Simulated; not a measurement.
Ga8P8H (charge +1): single-point calculation

The run: single-point calculation of Ga8P8H (defect cell, 17 atoms in the cell, total charge +1). Method and program: DFT, PBE, plane waves, PAW, no spin polarisation.

The structure derives from a Materials Project entry. Figures and captions count atoms from 1; the log counts them from 0 in places.

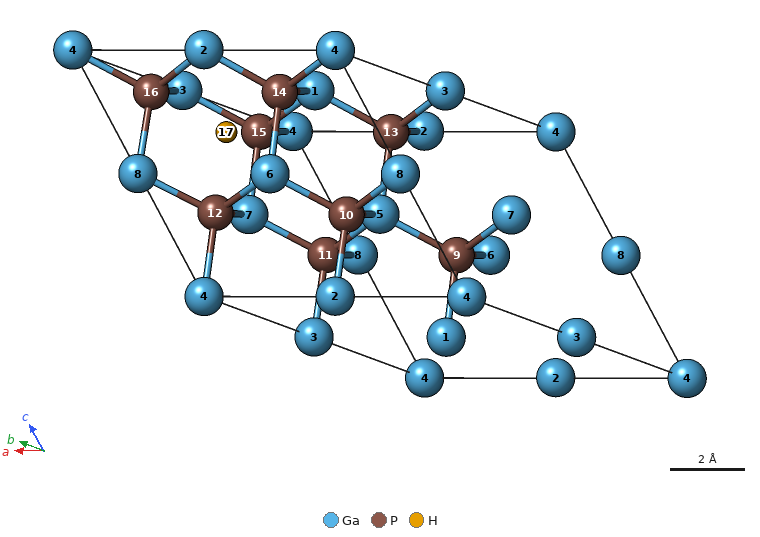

**Figure 1.** The structure (ball-and-stick view of the cell of the calculation, seen at an oblique angle; atoms are numbered from 1 in the order of the input).

Input:
```yaml
crystal:
  lattice:
    - [0.0, 5.5051169748, -5.5051169748]
    - [5.5051169748, 5.5051169748, 0.0]
    - [5.5051169748, 0.0, -5.5051169748]
  atoms:
    - { symbol: Ga, position: [0.4983222993, 0.4983222993, 0.0016777007] }
    - { symbol: Ga, position: [0.4983222993, 0.0016777007, 0.0016777007] }
    - { symbol: Ga, position: [1.0016777007, 0.4983222993, 0.0016777007] }
    - { symbol: Ga, position: [1.0, 0.0, 0.0] }
    - { symbol: Ga, position: [0.5, 0.5, 0.5] }
    - { symbol: Ga, position: [0.4983222993, 0.0016777007, 0.4983222993] }
    - { symbol: Ga, position: [1.0016777007, 0.4983222993, 0.4983222993] }
    - { symbol: Ga, position: [1.0016777007, 0.0016777007, 0.4983222993] }
    - { symbol: P, position: [0.3752620984, 0.3752620984, 0.3752620984] }
    - { symbol: P, position: [0.3752620984, 0.8742137049, 0.3752620984] }
    - { symbol: P, position: [0.8742137049, 0.3752620984, 0.3752620984] }
    - { symbol: P, position: [0.8725466172, 0.8725466172, 0.3823601483] }
    - { symbol: P, position: [0.3752620984, 0.3752620984, 0.8742137049] }
    - { symbol: P, position: [0.3823601483, 0.8725466172, 0.8725466172] }
    - { symbol: P, position: [0.8725466172, 0.3823601483, 0.8725466172] }
    - { symbol: P, position: [0.8725466172, 0.8725466172, 0.8725466172] }
    - { symbol: H, position: [0.75, 0.75, 0.75] }
  host:
    lattice:
      - [0.0, 2.7525584874, 2.7525584874]
      - [2.7525584874, 0.0, 2.7525584874]
      - [2.7525584874, 2.7525584874, 0.0]
    atoms:
      - { symbol: Ga, position: [0.0, 0.0, 0.0] }
      - { symbol: P, position: [0.25, 0.25, 0.25] }
total_charge: 1
basis:
  ecutwfc: 420
  xc_grid: 2
kpoints:
  mp_grid: { grid: [2, 2, 2], shift: [0.0, 0.0, 0.0] }
hamiltonian:
  xc: pbe
scf:
  occupations: { method: gaussian, width: 0.01 }
  mixing: { preconditioner: ldos }
output:
  forces: true
  eigenvalues: true
```

Run on 4 threads of Arm Neoverse V1, 24 GiB of memory available, shared host.

Run as:
```bash
dft run input.yaml --threads 4 --pin off --max-ram 8192MiB --backend cpu --events-out ev --progress --plain --runs-dir out
```

Output:
```
Engine: dft, aarch64-unknown-linux-gnu
Pseudopotentials: kind: paw
Pseudopotential: Ga, paw, valence charge 13, recommended cutoff 420 eV (normal), Ga.paw
Pseudopotential: P, paw, valence charge 5, recommended cutoff 420 eV (normal), P.paw
Pseudopotential: H, paw, valence charge 1, recommended cutoff 420 eV (normal), H.paw
Functional definition: PBE
  parameter kappa = 0.804
  parameter beta = 0.06672455060314922
  exchange = pbe_x(kappa = kappa, mu = beta*pi^2/3)
  correlation = pbe_c(beta = beta)
Crystal: 17 atoms, lattice volume = 333.680 Å³
Basis set: ecut = 420 eV, 6423 PW (Γ), exchange–correlation on 108×108×108 points (8 copies of the dense FFT grid, shifted against one another)
Bands: 89, of which v1, the nominal top of the filled ones, is band 72 counted from 1 (71 counted from 0)
Symmetry: 24 space group operations
Space group: F-43m (ITA 216), of the structure as read, at distance tolerance 6.9e-5 Å
k-points: 3 of 8
Non-local potential: Ga, projectors of the file, l = 0: 2, l = 1: 2, l = 2: 3, l = 3: 1
Non-local potential: P, projectors of the file, l = 0: 2, l = 1: 2, l = 2: 2
Non-local potential: H, projectors of the file, l = 0: 2, l = 1: 1
PAW form: soft (Blöchl's): semilocal exchange-correlation on the pseudo side does not see the compensation charge
PAW one-centre angular grid: Ga, 590 points (default); XC on 64 Gauss nodes
PAW one-centre angular grid: P, 110 points (default); XC on 64 Gauss nodes
PAW one-centre angular grid: H, 110 points (default); XC on 64 Gauss nodes
Initial density: superposition of atomic densities (neutral atoms scaled as one to the charged cell's electrons: chi_scale 0, normalization atom), corrected by the library's trained network
Initial wavefunctions: pseudopotential atomic-orbital guess
Functional: x = pbe(κ = 0.804, μ = 0.2195149727645171), c = pbe(β = 0.06672455060314922)
SCF iter   1: F=—  HF=-36336.702705 eV  |F-HF|=—  |Δ(HF+E_count)|=         —  Δρ=2.74e-2  dr2=2.30e0  ethr=1.77e-3  ⟨swp⟩=8.0  Hψ=1072  notcnv=0  defer=10
SCF iter   2: F=—  HF=-36336.202062 eV  |F-HF|=—  |Δ(HF+E_count)|=   5.01e-1  Δρ=1.79e-2  dr2=5.77e-1  ethr=1.60e-3  ⟨swp⟩=3.0  Hψ=569  notcnv=0  defer=23
SCF iter   3: F=—  HF=-36335.947231 eV  |F-HF|=—  |Δ(HF+E_count)|=   2.55e-1  Δρ=5.02e-3  dr2=1.17e-1  ethr=4.01e-4  ⟨swp⟩=3.0  Hψ=514  notcnv=0  defer=11
automatic band count: iteration 3 solves 83 bands in place of 89: the levels show a gap, and the empty bands left out lie too high to hold charge; the band table lists the bands solved (type scf.n_extra_bands for more)
SCF iter   4: F=—  HF=-36335.899370 eV  |F-HF|=—  |Δ(HF+E_count)|=   4.79e-2  Δρ=3.47e-3  dr2=5.74e-2  ethr=8.11e-5  ⟨swp⟩=2.7  Hψ=509  notcnv=0  defer=11
SCF iter   5: F=—  HF=-36335.897503 eV  |F-HF|=—  |Δ(HF+E_count)|=   1.87e-3  Δρ=2.54e-3  dr2=2.45e-2  ethr=3.99e-5  ⟨swp⟩=3.0  Hψ=486  notcnv=0  defer=11
SCF iter   6: F=—  HF=-36335.891874 eV  |F-HF|=—  |Δ(HF+E_count)|=   5.63e-3  Δρ=1.62e-3  dr2=1.09e-2  ethr=1.70e-5  ⟨swp⟩=3.0  Hψ=480  notcnv=0  defer=11
SCF iter   7: F=—  HF=-36335.894653 eV  |F-HF|=—  |Δ(HF+E_count)|=   2.78e-3  Δρ=7.74e-4  dr2=3.47e-3  ethr=7.57e-6  ⟨swp⟩=3.7  Hψ=477  notcnv=0  defer=11
SCF iter   8: F=—  HF=-36335.895197 eV  |F-HF|=—  |Δ(HF+E_count)|=   5.44e-4  Δρ=4.75e-4  dr2=1.49e-3  ethr=2.41e-6  ⟨swp⟩=2.7  Hψ=322  notcnv=0  defer=11
SCF iter   9: F=—  HF=-36335.895132 eV  |F-HF|=—  |Δ(HF+E_count)|=   6.58e-5  Δρ=3.16e-4  dr2=3.95e-4  ethr=1.03e-6  ⟨swp⟩=2.7  Hψ=483  notcnv=0  defer=11
SCF iter  10: F=—  HF=-36335.895010 eV  |F-HF|=—  |Δ(HF+E_count)|=   1.21e-4  Δρ=1.58e-4  dr2=9.63e-5  ethr=2.74e-7  ⟨swp⟩=2.0  Hψ=453  notcnv=0  defer=11
SCF iter  11: F=—  HF=-36335.894963 eV  |F-HF|=—  |Δ(HF+E_count)|=   4.71e-5  Δρ=9.21e-5  dr2=3.45e-5  ethr=6.69e-8  ⟨swp⟩=2.0  Hψ=456  notcnv=0  defer=11
SCF iter  12: F=—  HF=-36335.894976 eV  |F-HF|=—  |Δ(HF+E_count)|=   1.24e-5  Δρ=6.20e-5  dr2=2.17e-5  ethr=2.40e-8  ⟨swp⟩=2.0  Hψ=415  notcnv=0  defer=11
SCF iter  13: F=—  HF=-36335.894977 eV  |F-HF|=—  |Δ(HF+E_count)|=   1.43e-6  Δρ=5.42e-5  dr2=1.67e-5  ethr=1.51e-8  ⟨swp⟩=2.3  Hψ=380  notcnv=0  defer=11
SCF iter  14: F=—  HF=-36335.894976 eV  |F-HF|=—  |Δ(HF+E_count)|=   7.35e-7  Δρ=4.76e-5  dr2=1.34e-5  ethr=1.16e-8  ⟨swp⟩=2.7  Hψ=418  notcnv=0  defer=11
SCF iter  15: F=—  HF=-36335.894972 eV  |F-HF|=—  |Δ(HF+E_count)|=   4.44e-6  Δρ=2.64e-5  dr2=4.25e-6  ethr=9.28e-9  ⟨swp⟩=2.0  Hψ=340  notcnv=0  defer=11
SCF iter  16: F=—  HF=-36335.894972 eV  |F-HF|=—  |Δ(HF+E_count)|=   5.67e-7  Δρ=1.46e-5  dr2=7.60e-7  ethr=2.95e-9  ⟨swp⟩=2.3  Hψ=421  notcnv=0  defer=11
SCF iter  17: F=—  HF=-36335.894973 eV  |F-HF|=—  |Δ(HF+E_count)|=   2.29e-7  Δρ=6.81e-6  dr2=1.45e-7  ethr=5.28e-10  ⟨swp⟩=2.3  Hψ=451  notcnv=0  defer=11
SCF iter  18: F=-36335.894973 eV  HF=-36335.894973 eV  |F-HF|=2.03e-8  |Δ(HF+E_count)|=   2.82e-7  Δρ=2.25e-6  dr2=3.22e-8  ethr=6.94e-11  ⟨swp⟩=13.7  Hψ=1130  notcnv=0
SCF 1 converged in 18 iterations: F = -36335.894973 eV  dr2 = 3.22e-8
  greatest PAW one-centre occupation: 0.994 electrons in one spin orbital (limit 2), on the Ga atom at site 3 (counted from 0), in its partial waves of l = 2
```

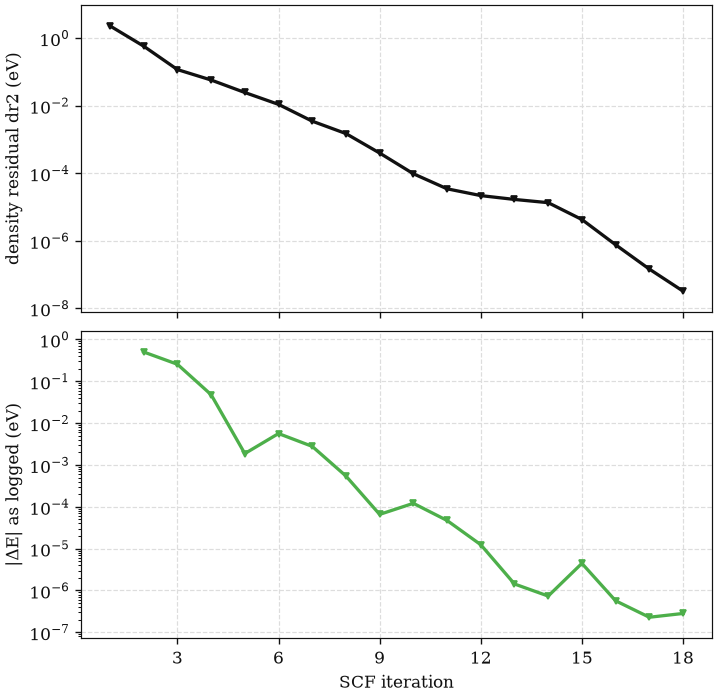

**Figure 2.** Convergence of the self-consistent field: density residual dr2 and size of the energy change against the SCF iteration. The residual falls at every step.

```
SCF converged after 18 iterations
Free energy (F): -36335.894973 eV
Harris-Foulkes:  -36335.894973 eV  (|F-HF|=2.03e-8)
Internal energy: -36335.892152 eV  (E = F + TS)
E sigma→0 (E₀):  -36335.893562 eV
Entropy (-TS):   -0.002821 eV (-0.166 meV/atom)
Fermi energy:    6.729760 eV
--- Per-component energies (eV) ---
  E_band       = -503.120885
  E_kinetic    = 1484.556061
  E_local      = -17710.728631  (includes V_loc(G=0)·N_el)
  E_nonlocal   = 3669.827113
  E_hartree    = 8178.074894
  E_xc         = -1040.660943
  E_vxc        = -944.999771  (∫ρ·V_xc dr)
  E_paw        = -20469.890127  (= ΣΔE_a)
  E_vpaw       = -3357.922207  (= ΣTr[D̂ρ^β])
  E_aug_tail   = -0.001415  (compensation charges beyond the density's cutoff)
  E_ewald      = -10447.069105
  E_smearing   = -0.002821  (= −TS)
  E_closure    = -0.000000  (closes the sum)
  E_deformation_potential = 13.162364  (in the stress; not in F)
  Σ components = -36335.894973   (vs F -36335.894973, Δ=0.00e0)
--- Forces (eV/Å), atoms counted from 1 ---
  atom   1  Ga    -0.00000000     0.00083853     0.00000000
  atom   2  Ga    -0.00083853    -0.00000000     0.00000000
  atom   3  Ga    -0.00000000    -0.00000000     0.00083853
  atom   4  Ga    -0.00000000    -0.00000000     0.00000000
  atom   5  Ga    -0.00000000    -0.00000000     0.00000000
  atom   6  Ga    -0.00000000    -0.00000000    -0.00083853
  atom   7  Ga     0.00083853    -0.00000000     0.00000000
  atom   8  Ga    -0.00000000    -0.00083853     0.00000000
  atom   9  P      0.00149236     0.00149236    -0.00149236
  atom  10  P     -0.00149236    -0.00149236    -0.00149236
  atom  11  P      0.00149236    -0.00149236     0.00149236
  atom  12  P     -0.00017189     0.00017189     0.00017189
  atom  13  P     -0.00149236     0.00149236     0.00149236
  atom  14  P      0.00017189    -0.00017189     0.00017189
  atom  15  P     -0.00017189    -0.00017189    -0.00017189
  atom  16  P      0.00017189     0.00017189    -0.00017189
  atom  17  H      0.00000000     0.00000000     0.00000000
  max |Σ_I F_I| component: 6.13e-16 eV/Å
--- Band table (eV) ---
  k-point 0: bands = ["-7.8234", "-7.8234", "-7.8234", "-7.7877", "-7.7877", "-7.7877", "-7.7877", "-7.7149", "-7.7149", "-7.7149", "-7.6964", "-7.6964", "-7.6964", "-7.6905", "-7.6905", "-7.6850", "-7.6850", "-7.6850", "-7.6641", "-7.6595", "-7.6595", "-7.6595", "-7.6519", "-7.6519", "-7.6435", "-7.6435", "-7.6435", "-7.6252", "-7.6252", "-7.6171", "-7.6171", "-7.6171", "-7.6162", "-7.6162", "-7.6162", "-7.6134", "-7.6134", "-7.6028", "-7.5893", "-7.5893", "-5.5586", "-3.5993", "-3.5509", "-3.5509", "-3.5509", "-2.6876", "-2.6876", "-2.6876", "-0.1850", "0.1451", "0.1451", "0.2083", "0.3347", "0.3347", "0.3347", "4.1580", "4.1580", "4.1580", "4.2051", "4.2051", "4.2051", "5.1677", "5.6377", "5.6377", "5.7044", "5.7044", "5.7044", "5.7057", "5.7057", "5.7057", "6.7620", "6.7620", "6.7620", "8.3673", "8.4037", "8.4037", "8.4037", "8.4841", "8.5474", "8.5474", "8.5474", "8.7416", "8.7416"]
  k-point 1: bands = ["-7.8061", "-7.8061", "-7.8040", "-7.7971", "-7.7928", "-7.7928", "-7.7608", "-7.7444", "-7.7058", "-7.7058", "-7.6970", "-7.6970", "-7.6833", "-7.6825", "-7.6825", "-7.6804", "-7.6804", "-7.6791", "-7.6754", "-7.6754", "-7.6740", "-7.6608", "-7.6522", "-7.6522", "-7.6410", "-7.6384", "-7.6384", "-7.6373", "-7.6309", "-7.6309", "-7.6243", "-7.6243", "-7.6199", "-7.6199", "-7.6163", "-7.6163", "-7.6115", "-7.6108", "-7.5928", "-7.5928", "-4.8764", "-4.7422", "-3.3502", "-3.2383", "-3.2383", "-3.2312", "-3.2312", "-3.1628", "0.5627", "0.7462", "0.7462", "0.7793", "0.7849", "0.7849", "2.5210", "2.9703", "3.1268", "3.6439", "3.6439", "3.6518", "3.6925", "3.6925", "4.7640", "4.7640", "4.8066", "4.8396", "4.8396", "4.8587", "6.1035", "6.1035", "6.1586", "6.1586", "6.7298", "8.8062", "8.9435", "9.2230", "9.2771", "9.2771", "9.3487", "9.3487", "10.8092", "11.4298", "11.4298"]
  k-point 2: bands = ["-7.8064", "-7.8064", "-7.7878", "-7.7870", "-7.7826", "-7.7826", "-7.7820", "-7.7600", "-7.6941", "-7.6941", "-7.6911", "-7.6911", "-7.6889", "-7.6883", "-7.6870", "-7.6870", "-7.6835", "-7.6835", "-7.6832", "-7.6820", "-7.6631", "-7.6548", "-7.6548", "-7.6545", "-7.6396", "-7.6387", "-7.6380", "-7.6349", "-7.6270", "-7.6270", "-7.6236", "-7.6236", "-7.6236", "-7.6211", "-7.6211", "-7.6211", "-7.6170", "-7.6138", "-7.5947", "-7.5946", "-4.6467", "-4.4708", "-3.8459", "-3.7157", "-3.7157", "-3.6346", "-2.6067", "-2.6067", "0.3294", "0.3910", "1.4377", "1.4506", "1.4506", "1.4784", "2.0937", "3.1013", "3.1241", "3.3853", "3.3986", "3.4849", "3.4849", "3.5080", "3.5734", "3.5734", "5.1014", "5.1014", "5.1992", "5.1992", "5.5527", "5.6289", "5.6289", "5.6413", "7.1917", "9.0075", "9.5113", "9.7824", "9.8668", "9.8668", "10.3050", "10.4133", "10.6634", "11.4255", "11.5051"]
```

Summary:

```json
{"quantity": "outcome", "value": "converged"}
{"quantity": "electrons treated", "value": "144"}
{"quantity": "free energy", "value": "−36335.8950 eV"}
{"quantity": "Fermi energy", "value": "6.730 eV"}
{"quantity": "gap on the k-point mesh", "value": "none (metallic)"}
{"quantity": "largest force (length of the vector)", "value": "0.003 eV/Å"}
{"quantity": "wall time", "value": "3.1 s (CPU time 11 s)"}
{"quantity": "peak memory", "value": "0.76 GiB"}
```

Settings chosen away from the usual ones: scf.mixing.preconditioner set to ldos. The k-point mesh is coarse for a cell of this size, so the results may not be converged.
